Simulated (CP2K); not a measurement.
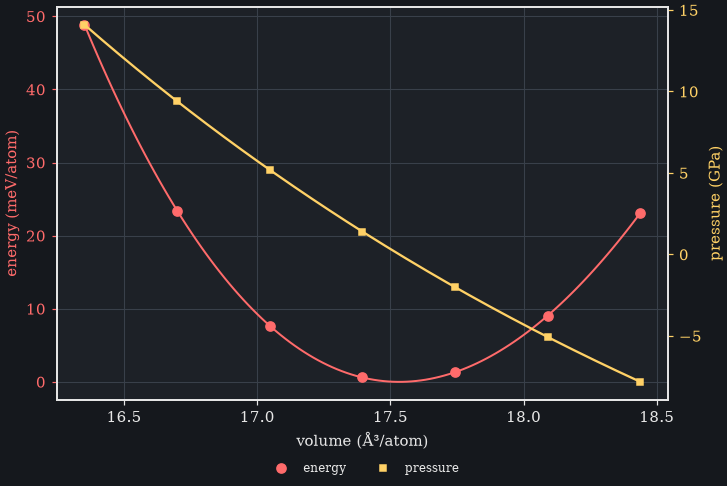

The plot gives the computed energy and pressure against volume for NbAs, space group I4_1md (No. 109).

The given structure:
```xyz
4
Lattice="3.4517 0.0000 0.0000 0.0000 3.4517 0.0000 -1.7259 -1.7259 5.8400" Properties=species:S:1:pos:R:3 pbc="T T T"
Nb    0.0000    1.7259    0.0000
Nb    0.0000    0.0000    2.9200
As    1.7258    0.0000    0.9811
As    1.7258    1.7258    3.9011
```

Method: DFT in Gaussian orbitals with a plane-wave density, no spin polarisation; energies at scaled volumes of the given cell, shape and fractions fixed, counted from the fit's minimum, third-order Birch-Murnaghan fit (CP2K 2026.2). Level: PBEsol.

```json
{"setting": "k mesh", "value": "8×8×8"}
{"setting": "occupations", "value": "Fermi–Dirac"}
{"setting": "smearing width", "value": "0.05 eV"}
{"setting": "potentials", "value": "GTH PBE with UZH TZVP basis"}
{"setting": "density cutoff", "value": "6123 eV"}
{"setting": "program settings", "value": "ngrids 4, basis sets Nb TZVP-MOLOPT-PBE-GTH-q13, basis sets As TZVP-MOLOPT-PBE-GTH-q5, cutoff ry 450 Ry, rel cutoff ry 60 Ry"}
```

> Give the fitted equation-of-state parameters.

A third-order Birch–Murnaghan fit gives V0 = 17.53 Å³/atom, B0 = 173 GPa and B′ = 4.4.

> What does the pressure do across the range?

It falls from 14.10 GPa at volume 16.35 Å³/atom to −7.82 GPa at 18.44 Å³/atom, and changes sign near 17.54 Å³/atom.

Note: shape and atomic fractions are frozen while scaling, which makes layered, chain and framework solids too stiff.

Timing: the PBEsol equation of state behind this (4 atoms in its input) took 4.4 min on 3 threads of Intel Xeon 6975P-C (Granite Rapids). The host was shared, so the time is rough.
